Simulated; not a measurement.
# Relaxation around Hf on the Ca site in CaO

Hf on the Ca site in CaO, a crystal with space group Fm3̄m: charge state −1, in a supercell of 54 atoms whose total spin moment was set to 1 μB. The atoms were relaxed with r²SCAN.

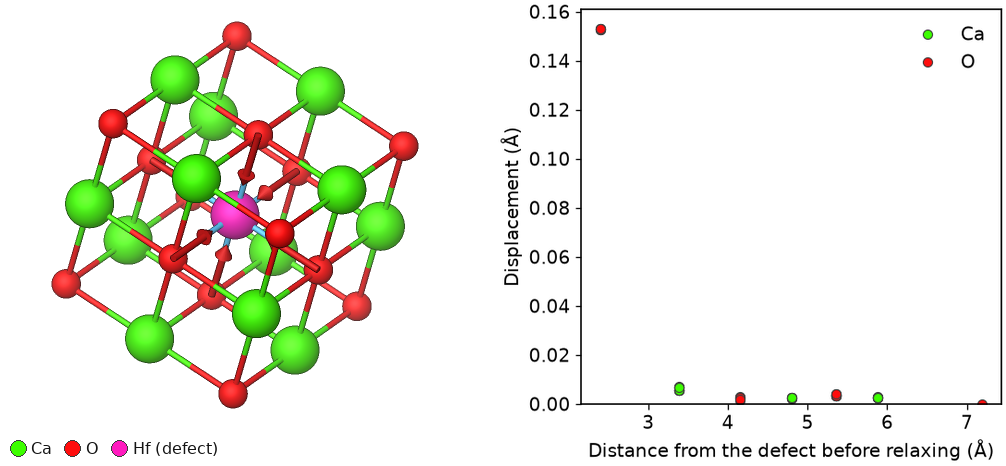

Left: the surroundings of the defect before relaxing, with arrows 10 times as long as the displacements. Right: how far each other atom moves.

The nearest neighbours of the Hf atom are six O. Their distance from it shrinks from 2.40 to 2.24 Å on average. The largest displacement of another atom is 0.15 Å; beyond 5.1 Å, half the shortest distance between a defect and its periodic image, no atom moves by more than 0.01 Å.

Run time: 6.4 min on 4 threads of Arm Neoverse V2, shared host (relaxation of atoms, r2SCAN, spin-polarised, Ca26HfO27, 54 atoms, charge -1, k-mesh 1×1×1, cutoff 500 eV).
